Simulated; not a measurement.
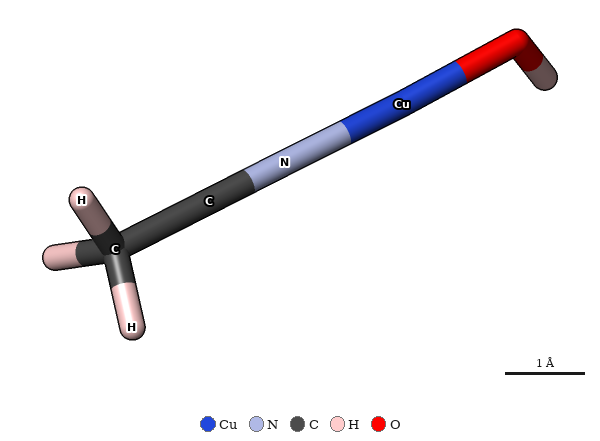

Figure 1. The structure (stick view, seen at a tilt). Sticks mark near contacts. Bond lengths as drawn: Cu–N 1.79 Å, Cu–O 1.76 Å, C–C 1.45 Å, C–H 1.10 Å, C–N 1.17 Å and H–O 0.97 Å.

**Single-point calculation, with input and output: C₂H₄CuNO**

- system: C₂H₄CuNO (Cu(NCMe)(OH))
- method: RKS PBE0-D4/def2-SVP

The geometry comes from this level: r2SCAN-D4/def2-SVP.

The input:
```yaml
crystal:
  periodic: [false, false, false]
  atoms:
    - {symbol: Cu, position_ang: [-0.015071, 0.061021, -2.175323]}
    - {symbol: N, position_ang: [-0.032765, 0.078126, -0.389573]}
    - {symbol: C, position_ang: [-0.040704, 0.080996, 0.777694]}
    - {symbol: C, position_ang: [-0.050925, 0.084119, 2.224061]}
    - {symbol: H, position_ang: [-0.587512, 0.970308, 2.597239]}
    - {symbol: H, position_ang: [0.977613, 0.105974, 2.617423]}
    - {symbol: H, position_ang: [-0.554813, -0.817173, 2.607121]}
    - {symbol: O, position_ang: [-0.032935, 0.121051, -3.937590]}
    - {symbol: H, position_ang: [0.337112, -0.684422, -4.321041]}
basis:
  gaussian: {orbitals: def2-SVP, initial_orbitals: start.molden}
hamiltonian: {xc: pbe0, dispersion: d4}
output: {orbitals: {seedname: orbitals}}
```

Command:
```bash
dft run in.yaml --threads 4 --pin off --events-out ev --progress --plain --max-ram 3916MiB
```

What the program printed:
```
Functional definition: PBE0
  name "PBE0"
  cite "Adamo & Barone, J. Chem. Phys. 110, 6158 (1999) doi:10.1063/1.478522"
  cite "Perdew, Burke & Ernzerhof, Phys. Rev. Lett. 77, 3865 (1996) doi:10.1103/PhysRevLett.77.3865"
  parent pbe
  parameter a = 0.25
  parameter kappa = 0.804
  parameter beta = 0.06672455060314922
  exchange = (1 - a)*pbe_x(kappa = kappa, mu = beta*pi^2/3) + a*exact_x
  correlation = pbe_c(beta = beta)
1120 factors; integrals over basis functions are off by at most 1.1e-3 eV
mean field evaluation 1: about -50292.9687 eV, gradient 4.1e0 eV
mean field evaluation 2: about -50293.0516 eV, gradient 3.4e-1 eV
mean field evaluation 4: about -50293.3512 eV, gradient 9.6e-3 eV
mean field evaluation 8: about -50281.9285 eV, gradient 7.6e1 eV
mean field evaluation 16: about -50293.0523 eV, gradient 3.0e-1 eV
mean field -50293.35124188 eV, -1848.2465680814 hartree, gradient 4.4e-5 eV, S^2 0.000000; 1 other end points of the search recorded, 0 dependent functions left out
reference -50293.35128967 eV, -1848.2465698375 hartree; 30, 30 occupied and 77, 77 virtual orbitals, 1120 factors
Total energy: -50293.47818835 eV, -1848.2512332779 hartree
```

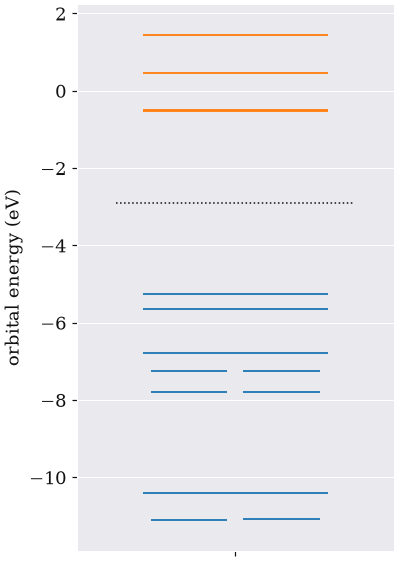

Figure 2. Orbital energies near the frontier; the dotted line parts filled from empty levels, and levels within 0.02 eV of each other stand side by side. Highest filled −5.26 eV, lowest empty −0.53 eV, 4.73 eV apart.

Summary:

| quantity | value |
| --- | --- |
| outcome | converged |
| total energy | −50293.4782 eV |
| mean-field energy | −50293.3513 eV |
| dispersion energy | −0.1269 eV |
| SCF solution under orbital rotations | stable |
| HOMO | −5.26 eV |
| LUMO | −0.53 eV |
| hardware | 4 threads of Intel Xeon, 15 GiB of memory available, shared host |
| wall time | 2 s (CPU time 4.5 s) |
| peak memory | 0.22 GiB |
